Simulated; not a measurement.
# ZnSiAs₂: from ε₂ to the dielectric constant ε∞

ZnSiAs₂ in the tetragonal space group I4̄2d; a = 5.586 Å and c = 10.914 Å. The run used LDA, from independent transitions between the bands, on a mesh of 8 × 8 × 8 k-points with the bands interpolated in between, with Gaussian lines of 0.17 eV full width. The field points across the optic axis.

All transitions between bands add to the electrons' share of the dielectric constant, ε∞, each weighted by the inverse of its energy.

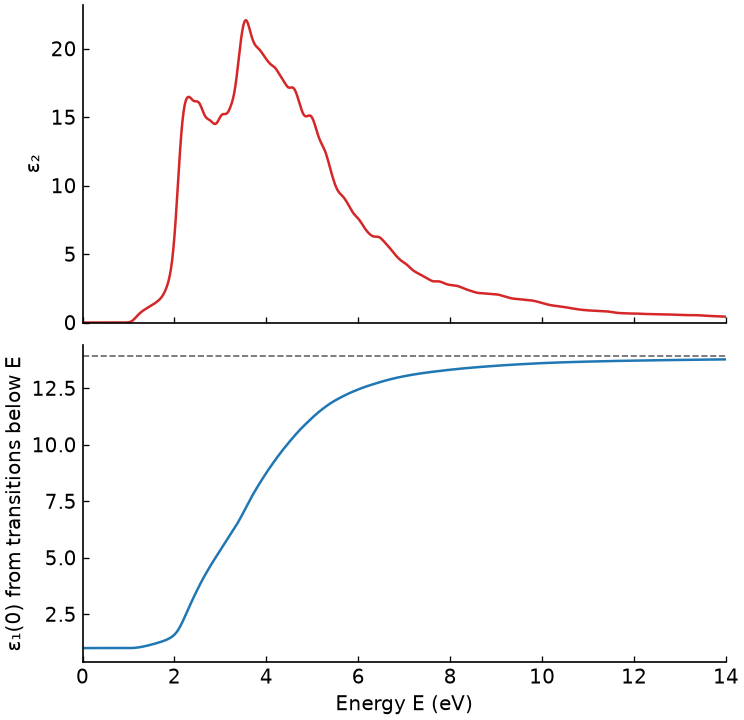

The lower curve adds up the transitions by ε₁(0) = 1 + (2/π) ∫ ε₂(E)/E dE, from zero to the energy on the axis. The dashed line marks where the run's own curve of ε₁ starts, 13.94. Half of what exceeds 1 is reached at 3.6 eV; transitions above 8 eV add 0.62. The integral ends at 13.77, so a small part comes from transitions beyond the plot. Weighted with E instead of 1/E, the same integral counts electrons: up to 14 eV it comes to 14.7 electrons for each ZnSiAs₂.

Without local fields ε∞ as a rule comes out larger than with them. LDA as a rule gives too small a gap, and with it too large a dielectric constant. The run says nothing on whether this crystal structure is the stable one.

Unless a measurement is named, the values are calculated.

The run (SCF, optical response and bands, LDA, ZnSiAs2, 8 atoms, k-mesh 6×6×6, cutoff 420 eV, dense mesh 8×8×8) took 4 min on 4 threads of Arm Neoverse V1, shared host.
